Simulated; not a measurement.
# Phonon transport in CsSnI3 (Pm-3m)

How well does the lattice of CsSnI3 conduct heat?

Method: DFT RPBE, scalar-relativistic, plane waves, PAW.

The database entry behind the starting cell lists a temperature of 500 K, so it need not match the best structure at ambient conditions.

## 1. The structure

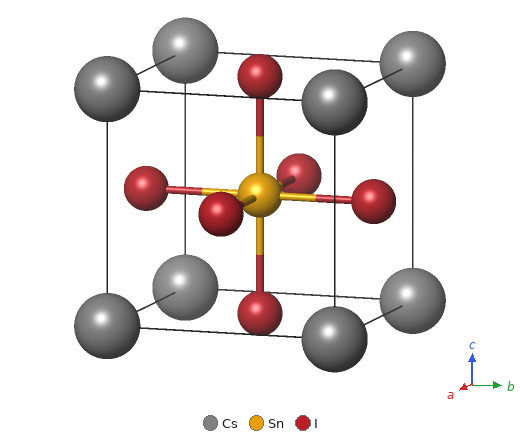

Start, viewed slightly off an axis; caesium grey, tin orange, iodine red. Some periodic images of atoms are drawn too.

## 2. Probe on a coarse mesh

A cheap single point shows whether the cell is a metal or an insulator and how far it is from rest; that sets the k-mesh and the occupations of what follows.

File input.yaml:

```yaml
crystal:
  lattice:
    - [6.2057, 0.0, 0.0]
    - [0.0, 6.2057, 0.0]
    - [0.0, 0.0, 6.2057]
  atoms:
    - { symbol: Cs, position: [0.0, 0.0, 0.0] }
    - { symbol: Sn, position: [0.5, 0.5, 0.5] }
    - { symbol: I, position: [0.0, 0.5, 0.5] }
    - { symbol: I, position: [0.5, 0.0, 0.5] }
    - { symbol: I, position: [0.5, 0.5, 0.0] }
kpoints:
  mp_grid: { grid: [4, 4, 4] }
hamiltonian:
  xc: rpbe
scf:
  occupations: { method: gaussian, width: 0.1 }
output:
  forces: true
  stress: true
  eigenvalues: true
```

The run is started by

```bash
$ dft run input.yaml --threads 8 --pin off --max-ram 16384MiB --backend cpu --events-out ev --progress --plain --runs-dir out
```

Numbers of over 12 decimals in the logs are rounded to 6 here.

What it wrote:

```text
Engine: dft, x86_64-unknown-linux-gnu
Pseudopotentials: kind: paw
Pseudopotential: Cs, paw, valence charge 9, recommended cutoff 420 eV (normal), Cs.paw
Pseudopotential: Sn, paw, valence charge 14, recommended cutoff 420 eV (normal), Sn.paw
Pseudopotential: I, paw, valence charge 17, recommended cutoff 420 eV (normal), I.paw
Functional definition: RPBE
  parameter kappa = 0.804
  parameter beta = 0.066725
  exchange = rpbe_x(kappa = kappa, mu = beta*pi^2/3)
  correlation = pbe_c(beta = beta)
Crystal: 5 atoms, lattice volume = 238.986 Å³
Basis set: ecut = 420 eV, 4697 PW (Γ), exchange–correlation on 90×90×90 points (8 copies of the dense FFT grid, shifted against one another)
Bands: 45, of which v1, the nominal top of the filled ones, is band 37 counted from 1 (36 counted from 0)
Symmetry: 48 space group operations
Space group: Pm-3m (ITA 221), of the structure as read, at distance tolerance 6.2e-5 Å
k-points: 10 of 64
Non-local potential: Cs, projectors of the file, l = 0: 3, l = 1: 2, l = 2: 2, l = 3: 2
Non-local potential: Sn, projectors of the file, l = 0: 2, l = 1: 2, l = 2: 2, l = 3: 2
Non-local potential: I, projectors of the file, l = 0: 2, l = 1: 2, l = 2: 2, l = 3: 2
PAW form: soft (Blöchl's): semilocal exchange-correlation on the pseudo side does not see the compensation charge
PAW frozen core: Cs, regenerated for the run's functional, and the local potential with it (the file was generated under x = pbe(κ = 0.804, μ = 0.219515), c = pbe(β = 0.066725))
PAW frozen core: Sn, regenerated for the run's functional, and the local potential with it (the file was generated under x = pbe(κ = 0.804, μ = 0.219515), c = pbe(β = 0.066725))
PAW frozen core: I, regenerated for the run's functional, and the local potential with it (the file was generated under x = pbe(κ = 0.804, μ = 0.219515), c = pbe(β = 0.066725))
PAW one-centre angular grid: Cs, 194 points (default); XC on 64 Gauss nodes
PAW one-centre angular grid: Sn, 590 points (default); XC on 64 Gauss nodes
PAW one-centre angular grid: I, 590 points (default); XC on 64 Gauss nodes
Initial density: superposition of atomic densities (neutral atoms: chi_scale 0, normalization atom), corrected by the library's trained network
Initial wavefunctions: pseudopotential atomic-orbital guess
Functional: x = rpbe, c = pbe(β = 0.066725)
SCF iter   1: F=—  HF=-34284.059517 eV  |F-HF|=—  |Δ(HF+E_count)|=         —  Δρ=1.95e-3  dr2=1.31e-2  ethr=1.77e-3  ⟨swp⟩=10.2  Hψ=2102  notcnv=0  defer=2
preconditioner: auto → Resta (q_TF=auto, 2.244 Å⁻¹)  ε∞=2.9  [insulator: Δε(μ)=0.354 eV  Ē_g=9.815 eV  σ=0.100 eV  W_gap=0.99  n_scr=32 (ndim 8)  ℏωp=13.6 eV  f_vac=0.147  D(μ)=0.03/eV (n_scr^D=0)  ε∞_Penn≈2.9]
SCF iter   2: F=—  HF=-34284.056992 eV  |F-HF|=—  |Δ(HF+E_count)|=   2.52e-3  Δρ=9.09e-4  dr2=2.53e-3  ethr=1.77e-5  ⟨swp⟩=2.0  Hψ=893  notcnv=0  defer=4
SCF iter   3: F=—  HF=-34284.057264 eV  |F-HF|=—  |Δ(HF+E_count)|=   2.71e-4  Δρ=3.50e-4  dr2=3.56e-4  ethr=3.42e-6  ⟨swp⟩=2.5  Hψ=691  notcnv=0  defer=1
automatic band count: iteration 3 solves 44 bands in place of 45: the levels show a gap, and the empty bands left out lie too high to hold charge; the band table lists the bands solved (type scf.n_extra_bands for more)
SCF iter   4: F=—  HF=-34284.057476 eV  |F-HF|=—  |Δ(HF+E_count)|=   2.13e-4  Δρ=1.06e-4  dr2=2.80e-5  ethr=4.81e-7  ⟨swp⟩=2.0  Hψ=590  notcnv=0  defer=1
SCF iter   5: F=—  HF=-34284.057502 eV  |F-HF|=—  |Δ(HF+E_count)|=   2.54e-5  Δρ=2.82e-5  dr2=1.33e-6  ethr=3.78e-8  ⟨swp⟩=2.0  Hψ=787  notcnv=0  defer=1
SCF iter   6: F=—  HF=-34284.057504 eV  |F-HF|=—  |Δ(HF+E_count)|=   2.15e-6  Δρ=6.71e-6  dr2=1.37e-7  ethr=1.80e-9  ⟨swp⟩=2.0  Hψ=803  notcnv=0  defer=1
SCF iter   7: F=-34284.057504 eV  HF=-34284.057504 eV  |F-HF|=3.61e-8  |Δ(HF+E_count)|=   2.97e-7  Δρ=1.56e-6  dr2=1.14e-8  ethr=1.35e-10  ⟨swp⟩=10.5  Hψ=1976  notcnv=0
SCF 1 converged in 7 iterations: F = -34284.057504 eV  dr2 = 1.14e-8
  greatest PAW one-centre occupation: 0.999 electrons in one spin orbital (limit 2), on the I atom at site 4 (counted from 0), in its partial waves of l = 2
SCF converged after 7 iterations
Free energy (F): -34284.057504 eV
Harris-Foulkes:  -34284.057504 eV  (|F-HF|=3.61e-8)
Internal energy: -34284.057313 eV  (E = F + TS)
E sigma→0 (E₀):  -34284.057408 eV
Entropy (-TS):   -0.000192 eV (-0.038 meV/atom)
Fermi energy:    5.631234 eV
--- Per-component energies (eV) ---
  E_band       = -1414.482383
  E_kinetic    = 893.181626
  E_local      = -8817.534675  (includes V_loc(G=0)·N_el)
  E_nonlocal   = -278.534190
  E_hartree    = 4506.812679
  E_xc         = -944.335561
  E_vxc        = -608.287744  (∫ρ·V_xc dr)
  E_paw        = -23691.874333  (= ΣΔE_a)
  E_vpaw       = -1616.929922  (= ΣTr[D̂ρ^β])
  E_aug_tail   = -0.000094  (compensation charges beyond the density's cutoff)
  E_ewald      = -5951.562581
  E_core_change = -0.210184  (= ΣΔE_core)
  E_smearing   = -0.000192  (= −TS)
  E_closure    = -0.000000  (closes the sum)
  Σ components = -34284.057504   (vs F -34284.057504, Δ=0.00e0)
--- Forces (eV/Å), atoms counted from 1 ---
  atom   1  Cs    -0.00000000     0.00000000    -0.00000000
  atom   2  Sn     0.00000000    -0.00000000     0.00000000
  atom   3  I      0.00000000     0.00000000     0.00000000
  atom   4  I      0.00000000    -0.00000000    -0.00000000
  atom   5  I      0.00000000    -0.00000000    -0.00000000
  max |Σ_I F_I| component: 2.11e-28 eV/Å
--- Stress (GPa, compression-positive) ---
        1.904820      -0.000000       0.000000
        0.000000       1.904820      -0.000000
       -0.000000       0.000000       1.904820
  P = ⅓ Tr σ = 1.9048 GPa (19.048 kbar)
--- Band table (eV; the first three rows and the last of 10) ---
  k-point 0: bands = [... 33 lower, 3.0825, 3.2418, 3.2418, 3.2418, 7.8970, 8.7455, 8.7455, 9.0085, ... 3 higher]
  k-point 1: bands = [... 33 lower, 3.0061, 3.1682, 3.1682, 3.2591, 8.3385, 8.4860, 9.0911, 9.2122, ... 3 higher]
  k-point 2: bands = [... 33 lower, 2.9340, 3.1226, 3.1226, 3.8708, 6.5694, 9.3813, 9.6011, 9.7667, ... 3 higher]
  k-point 9: bands = [... 33 lower, 3.6701, 3.6701, 3.6701, 5.4799, 5.8115, 5.8115, 5.8115, 8.6563, ... 3 higher]
```

Run time: 2.2 s. Hardware: 8 threads of Intel Xeon at 2.70GHz, shared host; peak memory 0.87 GiB.

This step gave:

```yaml
pressure: 1.905 GPa
volume_per_atom: 47.80 Å³
gap_on_the_k_mesh: 0.3316 eV
```

The start is under 1.9 GPa at this level and looks like an insulator or semiconductor on this mesh.

## 3. Relaxation

The vibrations must be taken about the equilibrium of this functional, not about the starting cell, so the structure is relaxed.

input.yaml, the sections that differ from step 2:

```yaml
kpoints:
  mp_grid: { grid: [6, 6, 6] }
scf:
  occupations: { method: gaussian, width: 0.02 }
relax:
  adjacent_minimum: "off"
  f_tol: 0.005
  max_steps: 80
  cell: { stress_tol: 0.05 }
# crystal, hamiltonian, output: as in step 2
```

What it wrote:

```text
[...]
Crystal: 5 atoms, lattice volume = 238.986 Å³
Basis set: ecut = 420 eV, 4697 PW (Γ), exchange–correlation on 90×90×90 points (8 copies of the dense FFT grid, shifted against one another)
Bands: 45, of which v1, the nominal top of the filled ones, is band 37 counted from 1 (36 counted from 0)
Symmetry: 48 space group operations
[...]
k-points: 20 of 216
[...]
SCF iter   1: F=—  HF=-34284.121153 eV  |F-HF|=—  |Δ(HF+E_count)|=         —  Δρ=1.71e-3  dr2=8.35e-3  ethr=1.77e-3  ⟨swp⟩=10.3  Hψ=4334  notcnv=0  defer=2
[...]
SCF iter   6: F=-34284.120685 eV  HF=-34284.120685 eV  |F-HF|=1.80e-7  |Δ(HF+E_count)|=   1.76e-6  Δρ=3.80e-6  dr2=5.74e-8  ethr=1.35e-10  ⟨swp⟩=10.8  Hψ=4864  notcnv=0
SCF 1 converged in 6 iterations: F = -34284.120685 eV  dr2 = 5.74e-8
[...]
relax step   1: F+E_penalty+E_count = -34284.12068474 eV  Δ(F+E_penalty+E_count) = +0.000e0 eV  max|allowed force component| = 6.295e-29 eV/Å  Δτ_max = 0.0000 Å  P = +1.746 GPa  Ω = 238.986 Å³  (6 SCF iters, dr2 threshold 1.00e-7 eV, accepted)
Crystal: 5 atoms, lattice volume = 250.954 Å³
Basis set: ecut = 420 eV, 4945 PW (Γ), exchange–correlation on 90×90×90 points (8 copies of the dense FFT grid, shifted against one another)
[...]
iter 1 solved again at ethr=1.87e-5 eV; its pass at ethr=3.10e-3 eV (dr2=1.38e-2 eV) is discarded
[...]
SCF iter   6: F=-34284.215382 eV  HF=-34284.215382 eV  |F-HF|=1.89e-7  |Δ(HF+E_count)|=   1.76e-6  Δρ=5.58e-6  dr2=1.15e-7  ethr=6.76e-10  ⟨swp⟩=8.9  Hψ=4077  notcnv=0
SCF 2 converged in 6 iterations: F = -34284.215382 eV  dr2 = 1.15e-7
relax step   2: F+E_penalty+E_count = -34284.21538233 eV  Δ(F+E_penalty+E_count) = -9.470e-2 eV  max|allowed force component| = 2.367e-29 eV/Å  Δτ_max = 0.0000 Å  P = +0.850 GPa  Ω = 250.954 Å³  energy of the carried Pulay correction = -8.579e-4 eV  (6 SCF iters, dr2 threshold 5.00e-7 eV, accepted)
Crystal: 5 atoms, lattice volume = 263.482 Å³
Basis set: ecut = 420 eV, 5137 PW (Γ), exchange–correlation on 90×90×90 points (8 copies of the dense FFT grid, shifted against one another)
[...]
SCF iter   6: F=-34284.251461 eV  HF=-34284.251461 eV  |F-HF|=1.84e-7  |Δ(HF+E_count)|=   1.73e-6  Δρ=5.48e-6  dr2=1.22e-7  ethr=6.76e-10  ⟨swp⟩=9.6  Hψ=4144  notcnv=0
SCF 3 converged in 6 iterations: F = -34284.251461 eV  dr2 = 1.22e-7
[...]
relax step   3: F+E_penalty+E_count = -34284.25146138 eV  Δ(F+E_penalty+E_count) = -3.608e-2 eV  max|allowed force component| = 2.622e-29 eV/Å  Δτ_max = 0.0000 Å  P = +0.125 GPa  Ω = 263.482 Å³  energy of the carried Pulay correction = -1.712e-3 eV  (6 SCF iters, dr2 threshold 5.00e-7 eV, accepted)
[...]
relax step   4: F+E_penalty+E_count = -34284.25225579 eV  Δ(F+E_penalty+E_count) = -7.944e-4 eV  max|allowed force component| = 1.470e-29 eV/Å  Δτ_max = 0.0000 Å  P = -0.011 GPa  Ω = 266.237 Å³  energy of the carried Pulay correction = -1.894e-3 eV  (5 SCF iters, dr2 threshold 3.93e-8 eV, accepted)
[...]
SCF iter  10: F=-34284.253859 eV  HF=-34284.253859 eV  |F-HF|=7.28e-12  |Δ(HF+E_count)|=  2.40e-10  Δρ=2.75e-8  dr2=3.28e-12  ethr=1.00e-12  ⟨swp⟩=8.2  Hψ=3711  notcnv=0
SCF 5 converged in 10 iterations: F = -34284.253859 eV  dr2 = 3.28e-12
relax step   5: F+E_penalty+E_count = -34284.25385903 eV  Δ(F+E_penalty+E_count) = -1.603e-3 eV  max|allowed force component| = 2.850e-29 eV/Å  Δτ_max = 0.0000 Å  P = -0.013 GPa  Ω = 266.237 Å³  stress off target by 1.31e-2 GPa  SCF on the basis re-selected at this cell (its energy is not comparable with the rows above)  (10 SCF iters)
basis re-selected at this cell: Δ(F+E_penalty+E_count) = -1.603e-3 eV, ΔP = -0.003 GPa vs the last step (what re-selecting the basis moved, of the pressure what is left beyond the Pulay correction that the steps carried, after the strain that the cell walked since its last selection, with what the two solves' SCF thresholds leave and, on support functions, any second-order correction that the steps lacked; it is no m [...]
SCF converged after 10 iterations
Free energy (F): -34284.253859 eV
[...]
Internal energy: -34284.253859 eV  (E = F + TS)
E sigma→0 (E₀):  -34284.253859 eV
Fermi energy:    4.333558 eV
[...]
--- Stress (GPa, compression-positive) ---
       -0.013091      -0.000000      -0.000000
       -0.000000      -0.013091      -0.000000
       -0.000000      -0.000000      -0.013091
  P = ⅓ Tr σ = -0.0131 GPa (-0.131 kbar)
--- Band table (eV; the first three rows and the last of 20) ---
  k-point 0: bands = [... 33 lower, 2.2329, 2.3386, 2.3386, 2.3386, 6.8448, 7.8786, 7.8786, 8.1807, ... 4 higher]
  k-point 1: bands = [... 33 lower, 2.2046, 2.3084, 2.3084, 2.3173, 7.0793, 7.6403, 8.0119, 8.0679, ... 4 higher]
  k-point 2: bands = [... 33 lower, 2.1501, 2.2719, 2.2719, 2.4068, 6.1922, 7.6783, 8.2272, 8.2272, ... 4 higher]
  k-point 19: bands = [... 33 lower, 2.7055, 2.7055, 2.7055, 3.9426, 4.7250, 4.7250, 4.7250, 7.6854, ... 4 higher]
--- Relaxed structure (4 steps of the walk, 4 accepted, 1 SCFs on fresh bases) ---
  F+E_penalty+E_count = -34284.25385903 eV   max|allowed force component| = 2.850e-29 eV/Å   (the final SCF, on the basis selected at the relaxed cell)
  cell:  # Å, volume = 266.2373 Å³
    - [6.433140, 0, 0]
    - [0, 6.433140, 0]
    - [0, 0, 6.433140]
  atoms:
    - { symbol: Cs, position: [0, 0, 0] }
    - { symbol: Sn, position: [0.5, 0.5, 0.5] }
    - { symbol: I, position: [0, 0.5, 0.5] }
    - { symbol: I, position: [0.5, 0, 0.5] }
    - { symbol: I, position: [0.5, 0.5, 0] }
```

Elapsed: 19 s, on 8 threads; peak memory 1 GiB; 2.1 min of CPU time.

Step by step:

| step | energy less that of the first step (eV) | largest force component (eV/Å) | pressure (GPa) | volume (Å³) |
| --- | --- | --- | --- | --- |
| 1 | 0.0000 | 0.0000 | 1.75 | 238.99 |
| 2 | -0.0947 | 0.0000 | 0.85 | 250.95 |
| 3 | -0.1308 | 0.0000 | 0.13 | 263.48 |
| 4 | -0.1316 | 0.0000 | -0.01 | 266.24 |
| 5* | -0.1332 | 0.0000 | -0.01 | 266.24 |

Relaxation steps marked * repeat the geometry before them on a plane-wave basis chosen anew for their cell, so energy and pressure can jump there.

Forces are held to the 48 operations that the run works with; a distortion that breaks them can't arise in this run.

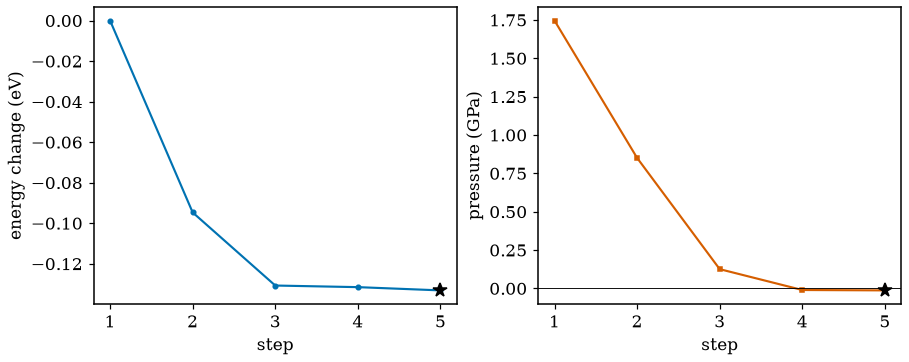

Energy and pressure along the relaxation. Stars mark steps on a basis chosen anew.

| conventional cell, symmetrised | before | after | change |
| --- | --- | --- | --- |
| a (Å) | 6.206 | 6.433 | +3.7 % |
| b (Å) | 6.206 | 6.433 | +3.7 % |
| c (Å) | 6.206 | 6.433 | +3.7 % |
| volume (Å³/atom) | 47.80 | 53.25 | +11.4 % |

Final coordinates:

```xyz
5
Lattice="6.4331 0.0000 0.0000 0.0000 6.4331 0.0000 0.0000 0.0000 6.4331" Properties=species:S:1:pos:R:3 pbc="T T T"
Cs    0.0000    0.0000    0.0000
Sn    3.2166    3.2166    3.2166
I     0.0000    3.2166    3.2166
I     3.2166    0.0000    3.2166
I     3.2166    3.2166    0.0000
```

This step gave:

* pressure: -0.01309 GPa
* gap on the k-mesh: 0.7824 eV
* volume per atom: 53.25 Å³

The relaxation ends with a pressure of -0.01 GPa.

## 4. A second relaxation

The relaxation is run once more from where the first one ended, as the script does after a large change of volume or of the gap, with mesh and occupations reviewed.

input.yaml, the sections that differ from step 3:

```yaml
crystal:
  lattice:
    - [6.4331395189, 0.0, 0.0]
    - [0.0, 6.4331395189, 0.0]
    - [0.0, 0.0, 6.4331395189]
  atoms:
    - { symbol: Cs, position: [0.0, 0.0, 0.0] }
    - { symbol: Sn, position: [0.5, 0.5, 0.5] }
    - { symbol: I, position: [0.0, 0.5, 0.5] }
    - { symbol: I, position: [0.5, 0.0, 0.5] }
    - { symbol: I, position: [0.5, 0.5, 0.0] }
kpoints:
  mp_grid: { grid: [4, 4, 4] }
# hamiltonian, scf, output, relax: as in step 3
```

What it wrote:

```text
[...]
Crystal: 5 atoms, lattice volume = 266.237 Å³
Basis set: ecut = 420 eV, 5185 PW (Γ), exchange–correlation on 90×90×90 points (8 copies of the dense FFT grid, shifted against one another)
Bands: 45, of which v1, the nominal top of the filled ones, is band 37 counted from 1 (36 counted from 0)
Symmetry: 48 space group operations
[...]
k-points: 10 of 64
[...]
--- Relaxed structure (3 steps of the walk, 3 accepted, 1 SCFs on fresh bases) ---
[...]
cell:  # Å, volume = 267.9369 Å³
    - [6.446799, 0, 0]
    - [0, 6.446799, 0.0]
    - [0, 0.0, 6.446799]
  atoms:
    - { symbol: Cs, position: [0, 0, 0] }
    - { symbol: Sn, position: [0.5, 0.5, 0.5] }
    - { symbol: I, position: [0, 0.5, 0.5] }
    - { symbol: I, position: [0.5, 0, 0.5] }
    - { symbol: I, position: [0.5, 0.5, 0] }
[key lines of the parts left out:]
SCF converged after 7 iterations
Free energy (F): -34284.212464 eV
Fermi energy:    4.253785 eV
P = ⅓ Tr σ = 0.0005 GPa (0.005 kbar)
```

Run time: 9.6 s. Hardware: 8 threads; peak memory 0.98 GiB.

The steps of the relaxation:

| step | energy less that of the first step (eV) | largest force component (eV/Å) | pressure (GPa) | volume (Å³) |
| --- | --- | --- | --- | --- |
| 1 | 0.0000 | 0.0000 | 0.08 | 266.24 |
| 2 | -0.0002 | 0.0000 | 0.05 | 266.89 |
| 3 | -0.0003 | 0.0000 | 0.00 | 267.94 |
| 4* | -0.0005 | 0.0000 | 0.00 | 267.94 |

Relaxation steps marked * repeat the geometry before them on a plane-wave basis chosen anew for their cell, so energy and pressure can jump there.

Forces are held to the 48 operations that the run works with; a distortion that breaks them can't arise in this run.

| conventional cell, symmetrised | before | after | change |
| --- | --- | --- | --- |
| a (Å) | 6.433 | 6.447 | +0.2 % |
| b (Å) | 6.433 | 6.447 | +0.2 % |
| c (Å) | 6.433 | 6.447 | +0.2 % |
| volume (Å³/atom) | 53.25 | 53.59 | +0.6 % |

The relaxed structure:

```cif
data_structure
_symmetry_space_group_name_H-M 'P 1'
_symmetry_Int_Tables_number 1
_cell_length_a 6.4468
_cell_length_b 6.4468
_cell_length_c 6.4468
_cell_angle_alpha 90.000
_cell_angle_beta 90.000
_cell_angle_gamma 90.000
_cell_volume 267.94
loop_
_atom_site_label
_atom_site_type_symbol
_atom_site_fract_x
_atom_site_fract_y
_atom_site_fract_z
_atom_site_occupancy
Cs1 Cs 0.00000 0.00000 0.00000 1
Sn2 Sn 0.50000 0.50000 0.50000 1
I3 I 0.00000 0.50000 0.50000 1
I4 I 0.50000 0.00000 0.50000 1
I5 I 0.50000 0.50000 0.00000 1
```

Numbers from this step:

```
pressure          : 5.08e-4 GPa
gap on the k-mesh : 0.7981 eV
volume per atom   : 53.59 Å³
```

## 5. Tight relaxation

The thresholds are tightened for a last relaxation ahead of the phonons, and where mesh or smearing change with them the cell follows.

File input.yaml:

```yaml
crystal:
  lattice:
    - [6.4467994377, 0.0, 0.0]
    - [0.0, 6.4467994377, 0.0]
    - [0.0, 0.0, 6.4467994377]
  atoms:
    - { symbol: Cs, position: [0.0, 0.0, 0.0] }
    - { symbol: Sn, position: [0.5, 0.5, 0.5] }
    - { symbol: I, position: [0.0, 0.5, 0.5] }
    - { symbol: I, position: [0.5, 0.0, 0.5] }
    - { symbol: I, position: [0.5, 0.5, 0.0] }
kpoints:
  mp_grid: { grid: [4, 4, 4] }
hamiltonian:
  xc: rpbe
scf:
  occupations: { method: fixed }
output:
  forces: true
  stress: true
  eigenvalues: true
relax:
  adjacent_minimum: "off"
  f_tol: 0.001
  max_steps: 60
  cell: { stress_tol: 0.01 }
```

What it wrote:

```text
[...]
Crystal: 5 atoms, lattice volume = 267.937 Å³
Basis set: ecut = 420 eV, 5257 PW (Γ), exchange–correlation on 90×90×90 points (8 copies of the dense FFT grid, shifted against one another)
Bands: 45, of which v1, the nominal top of the filled ones, is band 37 counted from 1 (36 counted from 0)
Symmetry: 48 space group operations
[...]
k-points: 10 of 64
[...]
--- Relaxed structure (1 steps of the walk, 1 accepted, 1 SCFs on fresh bases) ---
[...]
cell:  # Å, volume = 267.9369 Å³
    - [6.4467994377, 0.0, 0.0]
    - [0.0, 6.4467994377, 0.0]
    - [0.0, 0.0, 6.4467994377]
  atoms:
    - { symbol: Cs, position: [0.0, 0.0, 0.0] }
    - { symbol: Sn, position: [0.5, 0.5, 0.5] }
    - { symbol: I, position: [0.0, 0.5, 0.5] }
    - { symbol: I, position: [0.5, 0.0, 0.5] }
    - { symbol: I, position: [0.5, 0.5, 0.0] }
[key lines of the parts left out:]
SCF converged after 6 iterations
Free energy (F): -34284.212464 eV
Fermi energy:    3.855018 eV
P = ⅓ Tr σ = 0.0005 GPa (0.005 kbar)
```

The job ended after 4.8 s (8 threads; peak memory 0.97 GiB; 27 s of CPU time).

Little changed from the start: no atom moved by 0.005 Å and no cell edge by 0.1 %.

Numbers from this step:

* pressure: 5.07e-4 GPa

The residual pressure is 5.1e-4 GPa, small enough for phonons.

(Part 1 of 2 ends here.)

[Logs are printed without paths, hosts, clocks, repeated set-up lines and the standing remarks that a program may print on its own settings, such as how far it seeks lower states.]

[Hosts, paths, dates, database ids (printed as entryN), source tags and the programs' standing remarks are cut or masked in the printed files.]

[A step with changed settings may run another functional than the one named; its input shows which.]

[Pressures of single members of a volume series are the stress at the run's cutoff; with an incomplete basis they can lie off −dE/dV of the same runs, and they are not shown converged.]
